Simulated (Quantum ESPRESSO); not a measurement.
# How SrCl2 (Fm-3m) screens a charge (Quantum ESPRESSO)

Aim: the relaxed cell of SrCl2 (Fm-3m) and its electronic and static dielectric tensors, which screen a charged defect from its periodic copies.

Calculated with Quantum ESPRESSO 7.5; Quantum ESPRESSO plane-wave DFT, PBEsol, GBRV 1.5 PBEsol potentials.

### Step 1. The starting structure

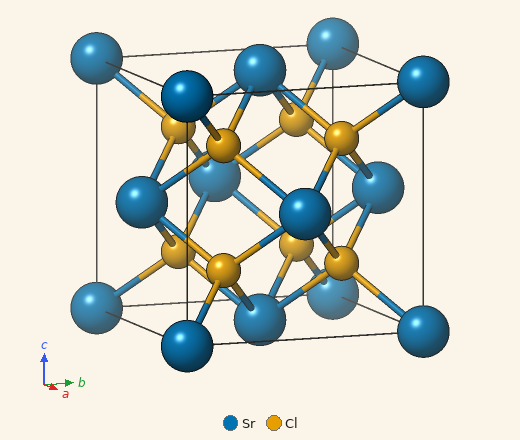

The starting structure, seen slightly off an axis (strontium blue, chlorine orange). This picture shows the conventional cell, with its axes. Some periodic images of atoms are drawn too.

### Step 2. Relaxing cell and atoms

Linear response needs a structure at rest, so cell and atoms are relaxed first, and a last SCF run takes the basis of the final cell.

Input file pw.in:

```
&CONTROL
  calculation = 'vc-relax'
  prefix = 'pwscf'
  outdir = './tmp'
  pseudo_dir = './pseudo'
  tprnfor = .true.
  tstress = .true.
  disk_io = 'low'
  nstep = 70
  forc_conv_thr = 0.00019
  etot_conv_thr = 0.0001
/
&SYSTEM
  ibrav = 0
  nat = 3
  ntyp = 2
  ecutwfc = 40
  ecutrho = 324
  nbnd = 16
  occupations = 'fixed'
/
&ELECTRONS
  conv_thr = 3d-09
  electron_maxstep = 100
  mixing_beta = 0.5
/
&IONS
  ion_dynamics = 'bfgs'
/
&CELL
  press_conv_thr = 0.3
/
ATOMIC_SPECIES
Sr    87.6200 sr_pbesol_v1.uspp.F.UPF
Cl    35.4500 cl_pbesol_v1.4.uspp.F.UPF
CELL_PARAMETERS angstrom
   0.0000000000    3.4997473000    3.4997473000
   3.4997473000    0.0000000000    3.4997473000
   3.4997473000    3.4997473000    0.0000000000
ATOMIC_POSITIONS crystal
Sr     0.0000000000    0.0000000000    0.0000000000
Cl     0.7500000000    0.7500000000    0.7500000000
Cl     0.2500000000    0.2500000000    0.2500000000
K_POINTS automatic
7 7 7 0 0 0
```

Started as:

```sh
$ OMP_NUM_THREADS=1 mpirun -n 4 pw.x -nk 4 -in pw.in > pw.out
```

The log of the run:

```text
[shortened: banners, details of potentials and solvers, and blank lines are left out]
     Message from routine setup:
     using ibrav=0 with symmetry is DISCOURAGED, use correct ibrav instead
     K-points division:     npool     =       4
     G-vector sticks info
     bravais-lattice index     =            0
     lattice parameter (alat)  =       9.3530  a.u.
     unit-cell volume          =     578.5444 (a.u.)^3
     number of atoms/cell      =            3
     number of atomic types    =            2
     number of electrons       =        24.00
     number of Kohn-Sham states=           16
     kinetic-energy cutoff     =      40.0000  Ry
     charge density cutoff     =     324.0000  Ry
     scf convergence threshold =      3.0E-09
     mixing beta               =       0.5000
     number of iterations used =            8  plain     mixing
     energy convergence thresh.=      1.0E-04
     force convergence thresh. =      1.9E-04
     press convergence thresh. =      3.0E-01
     Exchange-correlation= SLA  PW   PSX  PSC
                           (   1   4  10   8   0   0   0)
     nstep                     =           70
     crystal axes: (cart. coord. in units of alat)
               a(1) = (   0.000000   0.707107   0.707107 )
               a(2) = (   0.707107   0.000000   0.707107 )
               a(3) = (   0.707107   0.707107   0.000000 )
     PseudoPot. # 1 for Sr read from file:
     sr_pbesol_v1.uspp.F.UPF
     Pseudo is Ultrasoft + core correction, Zval = 10.0
[...]
PseudoPot. # 2 for Cl read from file:
     cl_pbesol_v1.4.uspp.F.UPF
     Pseudo is Ultrasoft + core correction, Zval =  7.0
[...]
atomic species   valence    mass     pseudopotential
     Sr               10.00    87.62000     Sr( 1.00)
     Cl                7.00    35.45000     Cl( 1.00)
     48 Sym. Ops., with inversion, found
     site n.     atom                  positions (alat units)
         1        Sr     tau(   1) = (   0.0000000   0.0000000   0.0000000  )
         2        Cl     tau(   2) = (   1.0606602   1.0606602   1.0606602  )
[...]
number of k points=    20
                       cart. coord. in units 2pi/alat
        k(    1) = (   0.0000000   0.0000000   0.0000000), wk =   0.0058309
        k(    2) = (   0.1010153   0.1010153  -0.1010153), wk =   0.0466472
[...]
Dense  grid:    57001 G-vectors     FFT dimensions: (  54,  54,  54)
     Smooth grid:    19795 G-vectors     FFT dimensions: (  40,  40,  40)
     Check: negative core charge=   -0.000002
     starting charge      23.9692, renormalised to      24.0000
     Self-consistent Calculation
     iteration #  1     ecut=    40.00 Ry     beta= 0.50
     total energy              =    -136.99122677 Ry
     estimated scf accuracy    <       0.12363362 Ry
     iteration #  2     ecut=    40.00 Ry     beta= 0.50
[...]
total energy              =    -137.01931210 Ry
     estimated scf accuracy    <       0.00000001 Ry
     iteration #  9     ecut=    40.00 Ry     beta= 0.50
[...]
k = 0.0000 0.0000 0.0000 (  2445 PWs)   bands (ev):
   -29.7912 -11.8050 -11.8050 -11.8050 -10.2635  -9.4190   0.8702   0.8702
     0.8702   2.6579   2.6579   2.6579   8.1032   8.9824   8.9824  12.2295
          k = 0.1010 0.1010-0.1010 (  2502 PWs)   bands (ev):
   -29.7906 -11.8729 -11.8076 -11.8076 -10.1482  -9.4621   0.9452   0.9452
     1.0085   2.4149   2.5455   2.5455   8.5589   9.1422   9.1422  10.9827
     [... the bands of further k-points are left out ...]
     highest occupied, lowest unoccupied level (ev):     2.9599    8.1032
!    total energy              =    -137.01931210 Ry
     estimated scf accuracy    <          1.0E-09 Ry
[...]
convergence has been achieved in   9 iterations
     Forces acting on atoms (cartesian axes, Ry/au):
[...]
enthalpy           new  =    -137.0193120995 Ry
     new trust radius        =       0.0114578192 bohr
[...]
new unit-cell volume =    574.42028 a.u.^3 (    85.12030 Ang^3 )
[...]
CELL_PARAMETERS (angstrom)
   0.000000000   3.491411634   3.491411634
   3.491411634   0.000000000   3.491411634
[...]
ATOMIC_POSITIONS (crystal)
Sr               0.0000000000        0.0000000000        0.0000000000
Cl               0.7500000000        0.7500000000        0.7500000000
[...]
Self-consistent Calculation
[...]
k = 0.0000 0.0000 0.0000 (  2445 PWs)   bands (ev):
[...]
k = 0.1016 0.1016-0.1016 (  2502 PWs)   bands (ev):
[...]
[... the bands of further k-points are left out ...]
     highest occupied, lowest unoccupied level (ev):     3.1292    8.3395
!    total energy              =    -137.02008580 Ry
[...]
convergence has been achieved in   7 iterations
     Forces acting on atoms (cartesian axes, Ry/au):
[...]
Total force =     0.000000     Total SCF correction =     0.000000
          total   stress  (Ry/bohr**3)                   (kbar)     P=       -8.07
[...]
number of scf cycles    =   3
     number of bfgs steps    =   2
     enthalpy           old  =    -137.0196722425 Ry
     enthalpy           new  =    -137.0200858044 Ry
     CASE: enthalpy          _new < enthalpy          _old
     new trust radius        =       0.0257032252 bohr
[...]
new unit-cell volume =    559.12957 a.u.^3 (    82.85445 Ang^3 )
[...]
CELL_PARAMETERS (angstrom)
[...]
ATOMIC_POSITIONS (crystal)
[...]
Self-consistent Calculation
[...]
k = 0.0000 0.0000 0.0000 (  2445 PWs)   bands (ev):
[...]
k = 0.1024 0.1024-0.1024 (  2502 PWs)   bands (ev):
[...]
[... the bands of further k-points are left out ...]
     highest occupied, lowest unoccupied level (ev):     3.3466    8.6417
!    total energy              =    -137.02043509 Ry
[...]
convergence has been achieved in   7 iterations
     Forces acting on atoms (cartesian axes, Ry/au):
[...]
Total force =     0.000000     Total SCF correction =     0.000000
          total   stress  (Ry/bohr**3)                   (kbar)     P=        0.09
[...]
bfgs converged in   5 scf cycles and   4 bfgs steps
[...]
End of BFGS Geometry Optimization
     Final enthalpy           =    -137.0204350869 Ry
[...]
new unit-cell volume =    555.65618 a.u.^3 (    82.33975 Ang^3 )
[...]
CELL_PARAMETERS (angstrom)
[...]
ATOMIC_POSITIONS (crystal)
[...]
Self-consistent Calculation
[...]
c_bands:  1 eigenvalues not converged
     c_bands:  1 eigenvalues not converged
     c_bands:  1 eigenvalues not converged
[...]
End of self-consistent calculation
          k = 0.0000 0.0000 0.0000 (  2421 PWs)   bands (ev):
   -29.2711 -11.3042 -11.3042 -11.3042 -10.0020  -9.0724   1.1165   1.1165
     1.1165   3.0316   3.0316   3.0316   8.6416   9.3481   9.3481  12.2436
          k = 0.1024 0.1024-0.1024 (  2364 PWs)   bands (ev):
   -29.2703 -11.3979 -11.3074 -11.3074  -9.8569  -9.1199   1.1966   1.1966
     1.2695   2.7755   2.9105   2.9105   9.1099   9.5247   9.5247  11.4429
     [... the bands of further k-points are left out ...]
     highest occupied, lowest unoccupied level (ev):     3.3466    8.6416
!    total energy              =    -137.02041378 Ry
[...]
The total energy is the sum of the following terms:
     one-electron contribution =     -27.81889280 Ry
     hartree contribution      =      22.73887733 Ry
     xc contribution           =     -36.98977195 Ry
     ewald contribution        =     -94.95062636 Ry
     convergence has been achieved in  11 iterations
     Forces acting on atoms (cartesian axes, Ry/au):
     atom    1 type  1   force =     0.00000000   -0.00000000   -0.00000000
     atom    2 type  2   force =     0.00000000    0.00000000    0.00000000
[...]
Total force =     0.000000     Total SCF correction =     0.000000
          total   stress  (Ry/bohr**3)                   (kbar)     P=        0.05
   0.00000037   0.00000000   0.00000000            0.05        0.00        0.00
   0.00000000   0.00000037   0.00000000            0.00        0.05        0.00
[...]
JOB DONE.
```

Wall time 65 s (4 MPI ranks of Intel Xeon Platinum 8259CL at 2.50GHz (Skylake/Cascade Lake), shared host); peak memory 0.48 GiB; 4.3 min of CPU time.

The volume goes from 85.73 to 82.34 Å³, a change of -4.0 %.

### Step 3. Response to a field and to displacements

After an SCF run on the relaxed cell, ph.x solves the response to a uniform field (electronic tensor, Born charges) and to each displacement at the zone centre; dynmat.x imposes the sum rule and adds the polar modes' share, which gives the static tensor.

Input file pw.in:

```
&CONTROL
  calculation = 'scf'
  prefix = 'pwscf'
  outdir = './tmp'
  pseudo_dir = './pseudo'
  tprnfor = .true.
  disk_io = 'low'
/
&SYSTEM
  ibrav = 0
  nat = 3
  ntyp = 2
  ecutwfc = 40
  ecutrho = 324
  nbnd = 16
  occupations = 'fixed'
/
&ELECTRONS
  conv_thr = 3d-09
  electron_maxstep = 100
  mixing_beta = 0.5
/
ATOMIC_SPECIES
Sr    87.6200 sr_pbesol_v1.uspp.F.UPF
Cl    35.4500 cl_pbesol_v1.4.uspp.F.UPF
CELL_PARAMETERS angstrom
   0.0000000000    3.4529730106    3.4529730106
   3.4529730106    0.0000000000    3.4529730106
   3.4529730106    3.4529730106    0.0000000000
ATOMIC_POSITIONS crystal
Sr     0.0000000000    0.0000000000    0.0000000000
Cl     0.7500000000    0.7500000000    0.7500000000
Cl     0.2500000000    0.2500000000    0.2500000000
K_POINTS automatic
6 6 6 0 0 0
```

Input file ph.in:

```
dielectric tensors
&INPUTPH
  prefix = 'pwscf'
  outdir = './tmp'
  tr2_ph = 1d-15
  epsil = .true.
  trans = .true.
  fildyn = 'dyn'
  alpha_mix(1) = 0.5
/
0.0 0.0 0.0
```

Input file dynmat.in:

```
&INPUT
  fildyn = 'dyn'
  asr = 'crystal'
  lperm = .true.
/
```

Started as:

```sh
$ OMP_NUM_THREADS=1 mpirun -n 4 pw.x -nk 4 -in pw.in > pw.out
$ OMP_NUM_THREADS=1 mpirun -n 4 ph.x -nk 4 -in ph.in > ph.out
$ OMP_NUM_THREADS=1 dynmat.x -in dynmat.in > dynmat.out
```

The log of the run:

```text
[shortened: banners, details of potentials and solvers, and blank lines are left out]
[banner, memory and clock lines left out]
     ./tmp/pwscf.save/
     IMPORTANT: XC functional enforced from input :
     Exchange-correlation= PBESOL
                           (   1   4  10   8   0   0   0)
     Any further DFT definition will be discarded
     Please, verify this is what you really want
     G-vector sticks info
     Check: negative core charge=   -0.000002
     Number and degeneracy of irreps per q-point
       N         xq(1)         xq(2)         xq(3)   N irreps
       1   0.000000000   0.000000000   0.000000000       3
        3   3   3
     Calculation of q =    0.0000000   0.0000000   0.0000000
     dielectric tensors
     bravais-lattice index     =            0
     lattice parameter (alat)  =       9.2280  a.u.
     unit-cell volume          =     555.6562 (a.u.)^3
     number of atoms/cell      =            3
     number of atomic types    =            2
     kinetic-energy cut-off    =      40.0000  Ry
     charge density cut-off    =     324.0000  Ry
     convergence threshold     =      1.0E-15
     beta                      =       0.5000
     number of iterations used =            4
     Exchange-correlation= PBESOL
                           (   1   4  10   8   0   0   0)
     crystal axes: (cart. coord. in units of alat)
               a(1) = (  0.0000  0.7071  0.7071 )
               a(2) = (  0.7071  0.0000  0.7071 )
               a(3) = (  0.7071  0.7071  0.0000 )
     Atoms inside the unit cell:
     site n.  atom      mass           positions (alat units)
        1  Sr     87.6200   tau(    1) = (    0.00000    0.00000    0.00000  )
        2  Cl     35.4500   tau(    2) = (    1.06066    1.06066    1.06066  )
        3  Cl     35.4500   tau(    3) = (    0.35355    0.35355    0.35355  )
     Computing dynamical matrix for
                    q = (   0.0000000   0.0000000   0.0000000 )
     49 Sym.Ops. (with q -> -q+G )
     G cutoff =  698.8748  (  54769 G-vectors)     FFT grid: ( 54, 54, 54)
     G cutoff =  345.1233  (  18907 G-vectors)  smooth grid: ( 40, 40, 40)
     number of k points=    16
                       cart. coord. in units 2pi/alat
        k(    1) = (   0.0000000   0.0000000   0.0000000), wk =   0.0092593
        k(    2) = (   0.1178511   0.1178511  -0.1178511), wk =   0.0740741
[...]
PseudoPot. # 1 for Sr read from file:
     sr_pbesol_v1.uspp.F.UPF
     Pseudo is Ultrasoft + core correction, Zval = 10.0
[...]
PseudoPot. # 2 for Cl read from file:
     cl_pbesol_v1.4.uspp.F.UPF
     Pseudo is Ultrasoft + core correction, Zval =  7.0
[...]
Mode symmetry, O_h (m-3m)  point group:
     Electric field:
     Dielectric constant
     Born effective charges as d Force / d E
     Atomic displacements:
     There are    3 irreducible representations
     Representation     1      3 modes -  To be done
     Representation     2      3 modes -  To be done
     Representation     3      3 modes -  To be done
     Alpha used in Ewald sum =   2.8000
     Electric Fields Calculation
      thresh= 1.000E-02 alpha_mix =  0.500 |ddv_scf|^2 =  6.145E-08
      thresh= 2.479E-05 alpha_mix =  0.500 |ddv_scf|^2 =  2.227E-09
      thresh= 4.719E-06 alpha_mix =  0.500 |ddv_scf|^2 =  4.746E-10
      thresh= 2.179E-06 alpha_mix =  0.500 |ddv_scf|^2 =  1.829E-11
      thresh= 4.277E-07 alpha_mix =  0.500 |ddv_scf|^2 =  4.514E-13
      thresh= 6.719E-08 alpha_mix =  0.500 |ddv_scf|^2 =  3.304E-15
      thresh= 5.748E-09 alpha_mix =  0.500 |ddv_scf|^2 =  7.077E-16
     End of electric fields calculation
          Dielectric constant in cartesian axis
          (       3.018746421       0.000000000       0.000000000 )
          (       0.000000000       3.018746421       0.000000000 )
          (       0.000000000       0.000000000       3.018746421 )
          Effective charges (d Force / dE) in cartesian axis without acoustic sum rule applied (asr)
[...]
-0.00281       -0.00000        0.00000
             -0.00000       -0.00281        0.00000
[...]
Effective charges (d Force / dE) in cartesian axis with asr applied:
           atom    1  Sr    Mean Z*:        2.49424
      E*x (        2.49424        0.00000        0.00000 )
      E*y (        0.00000        2.49424       -0.00000 )
      E*z (        0.00000       -0.00000        2.49424 )
           atom    2  Cl    Mean Z*:       -1.24712
      E*x (       -1.24712       -0.00000       -0.00000 )
      E*y (       -0.00000       -1.24712        0.00000 )
      E*z (       -0.00000        0.00000       -1.24712 )
           atom    3  Cl    Mean Z*:       -1.24712
      E*x (       -1.24712       -0.00000        0.00000 )
      E*y (       -0.00000       -1.24712        0.00000 )
      E*z (        0.00000        0.00000       -1.24712 )
     Representation #   1 modes #   1   2   3
     Self-consistent Calculation
[...]
Self-consistent Calculation
      thresh= 1.000E-02 alpha_mix =  0.500 |ddv_scf|^2 =  1.889E-07
      thresh= 4.346E-05 alpha_mix =  0.500 |ddv_scf|^2 =  2.765E-09
      thresh= 5.258E-06 alpha_mix =  0.500 |ddv_scf|^2 =  3.376E-10
      thresh= 1.837E-06 alpha_mix =  0.500 |ddv_scf|^2 =  1.174E-11
      thresh= 3.426E-07 alpha_mix =  0.500 |ddv_scf|^2 =  3.102E-13
      thresh= 5.569E-08 alpha_mix =  0.500 |ddv_scf|^2 =  2.174E-15
      thresh= 4.663E-09 alpha_mix =  0.500 |ddv_scf|^2 =  3.710E-16
     End of self-consistent calculation
     Convergence has been achieved
     Number of q in the star =    1
     List of q in the star:
          1   0.000000000   0.000000000   0.000000000
          Dielectric constant in cartesian axis
          (       3.018746421       0.000000000       0.000000000 )
          (       0.000000000       3.018746421       0.000000000 )
          (       0.000000000       0.000000000       3.018746421 )
          Effective charges (d Force / dE) in cartesian axis without acoustic sum rule applied (asr)
           atom    1  Sr    Mean Z*:        2.49330
      Ex  (        2.49330        0.00000        0.00000 )
      Ey  (        0.00000        2.49330       -0.00000 )
      Ez  (        0.00000       -0.00000        2.49330 )
           atom    2  Cl    Mean Z*:       -1.24805
      Ex  (       -1.24805       -0.00000       -0.00000 )
      Ey  (       -0.00000       -1.24805        0.00000 )
      Ez  (       -0.00000        0.00000       -1.24805 )
           atom    3  Cl    Mean Z*:       -1.24805
      Ex  (       -1.24805       -0.00000        0.00000 )
      Ey  (       -0.00000       -1.24805        0.00000 )
      Ez  (        0.00000        0.00000       -1.24805 )
          Effective charges Sum: Mean:       -0.00281
             -0.00281       -0.00000        0.00000
             -0.00000       -0.00281        0.00000
[...]
Effective charges (d Force / dE) in cartesian axis with asr applied:
           atom    1  Sr    Mean Z*:        2.49424
      E*x (        2.49424        0.00000        0.00000 )
      E*y (        0.00000        2.49424       -0.00000 )
      E*z (        0.00000       -0.00000        2.49424 )
           atom    2  Cl    Mean Z*:       -1.24712
      E*x (       -1.24712       -0.00000       -0.00000 )
      E*y (       -0.00000       -1.24712        0.00000 )
      E*z (       -0.00000        0.00000       -1.24712 )
           atom    3  Cl    Mean Z*:       -1.24712
      E*x (       -1.24712       -0.00000        0.00000 )
      E*y (       -0.00000       -1.24712        0.00000 )
      E*z (        0.00000        0.00000       -1.24712 )
     Diagonalizing the dynamical matrix
     q = (    0.000000000   0.000000000   0.000000000 )
 **************************************************************************
     freq (    1) =       0.157722 [THz] =       5.261045 [cm-1]
     freq (    2) =       0.157722 [THz] =       5.261045 [cm-1]
     freq (    3) =       0.157722 [THz] =       5.261045 [cm-1]
     freq (    4) =       4.213581 [THz] =     140.549939 [cm-1]
     freq (    5) =       4.213581 [THz] =     140.549939 [cm-1]
     freq (    6) =       4.213581 [THz] =     140.549939 [cm-1]
     freq (    7) =       5.400446 [THz] =     180.139481 [cm-1]
     freq (    8) =       5.400446 [THz] =     180.139481 [cm-1]
     freq (    9) =       5.400446 [THz] =     180.139481 [cm-1]
 **************************************************************************
     Mode symmetry, O_h (m-3m)  point group:
     freq (   1-   3) =          5.3  [cm-1]   --> T_1u G_15  G_4- I
     freq (   4-   6) =        140.5  [cm-1]   --> T_1u G_15  G_4- I
     freq (   7-   9) =        180.1  [cm-1]   --> T_2g G_25' G_5+ R
     INITIALIZATION:
     DIELECTRIC CONSTANT AND EFFECTIVE CHARGES:
     DYNAMICAL MATRIX:
      Additional routines
```

Wall time 3.9 min (4 MPI ranks); peak memory 0.59 GiB; 16 min of CPU time.

dynmat.x ends with

```
# mode   [cm-1]    [THz]      IR
    1     -0.00   -0.0000    0.0000
    2     -0.00   -0.0000    0.0000
    3      0.00    0.0000    0.0000
    4    140.58    4.2144    3.6625
    5    140.58    4.2144    3.6625
    6    140.58    4.2144    3.6625
    7    180.14    5.4004    0.0000
    8    180.14    5.4004    0.0000
    9    180.14    5.4004    0.0000

Electronic dielectric permittivity tensor (relative, adimensional)
         3.018746    0.000000    0.000000
         0.000000    3.018746    0.000000
         0.000000    0.000000    3.018746

 ... with zone-center polar mode contributions
         7.819367   -0.000000   -0.000000
        -0.000000    7.819367    0.000000
        -0.000000    0.000000    7.819367
```

Electronic dielectric tensor:

```
3.02 0.00 0.00
0.00 3.02 0.00
0.00 0.00 3.02
```

Static dielectric tensor:

```
7.82 0.00 0.00
0.00 7.82 0.00
0.00 0.00 7.82
```

Optical modes at the zone centre without the long-range field (cm⁻¹): 141, 141, 141, 180, 180, 180.

### Step 4. Summary of results

| Property | Result |
| --- | --- |
| electronic dielectric constant, mean | 3.02 |
| static dielectric constant, mean | 7.82 |
| lowest optical mode | 141 cm⁻¹ |
| highest optical mode without the long-range field | 180 cm⁻¹ |

In words: The electrons alone screen by 3.02 on average and the ions raise this to 7.82, so the ions give 61 % of the static constant. All optical modes are real, so the cell is stable against zone-centre distortions; other wavevectors weren't tested. A semilocal functional tends to give too large an electronic constant, the mesh wasn't converged for it, and all is harmonic and at 0 K.

[Logs are printed without paths, hosts, clocks, repeated set-up lines and the standing remarks that a program may print on its own settings, such as how far it seeks lower states.]

[Hosts, paths, dates, database ids (printed as entryN), source tags and the programs' standing remarks are cut or masked in the printed files.]
